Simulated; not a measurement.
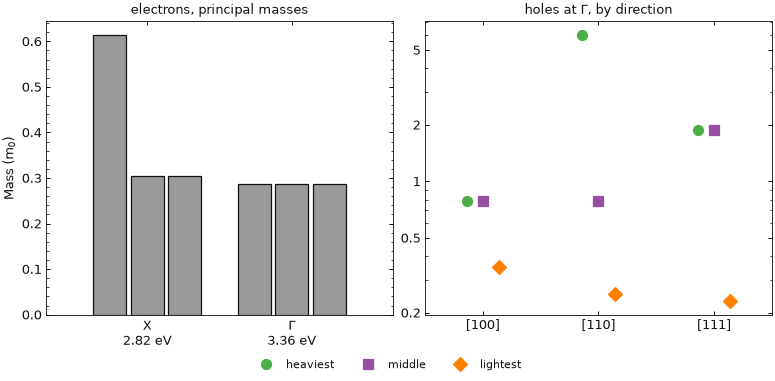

Effective masses at the band extrema of antifluorite-type Li$_{2}$Se, space group Fm-3m, 3 atoms in the primitive cell, in a cell relaxed beforehand (cubic a = 5.945 Å), in units of the free-electron mass, from finite differences of the levels. Left, the three principal masses of each conduction valley, with its energy above the valence top; right, the masses of the bands that meet at the valence top.

Level of theory: PBEsol, all-electron LAPW, no spin polarisation, no spin-orbit coupling, 8×8×8 k mesh, fixed occupations.

What are the masses of the lowest valley?

It lies at X, 2.82 eV above the valence top, with one mass of 0.613 and two of 0.305. Its 3 equivalent valleys give a density-of-states mass N^(2/3) (m1 m2 m3)^(1/3) = 0.801, and averaged over them a conductivity mass 3/(1/m1 + 1/m2 + 1/m3) = 0.367.

How do the hole masses depend on direction?

Along [100] 0.784, 0.784 and 0.348; along [110] 6.03, 0.784 and 0.251; along [111] 1.87, 1.87 and 0.23.

```csv
valley,energy (eV),valleys,m1,m2,m3
X,2.82,3,0.613,0.305,0.305
Γ,3.36,1,0.287,0.287,0.287
```

Spin-orbit coupling is left out, which matters for Se. LDA, GGA and most meta-GGA functionals understate gaps. Without spin-orbit coupling the bands that meet at the top aren't the heavy and light holes of experiment. An understated gap makes light masses too light.

Run time: the run behind this (3 atoms in its input) took 7 s of wall time on one thread of Arm Neoverse V1, with a peak memory of 0.24 GiB. Command: `dft run input.yaml --threads 1 --pin off --max-ram 3072MiB --backend cpu --events-out ev --progress --plain --runs-dir out`. The host was shared, so the time is rough. The program was a development build.
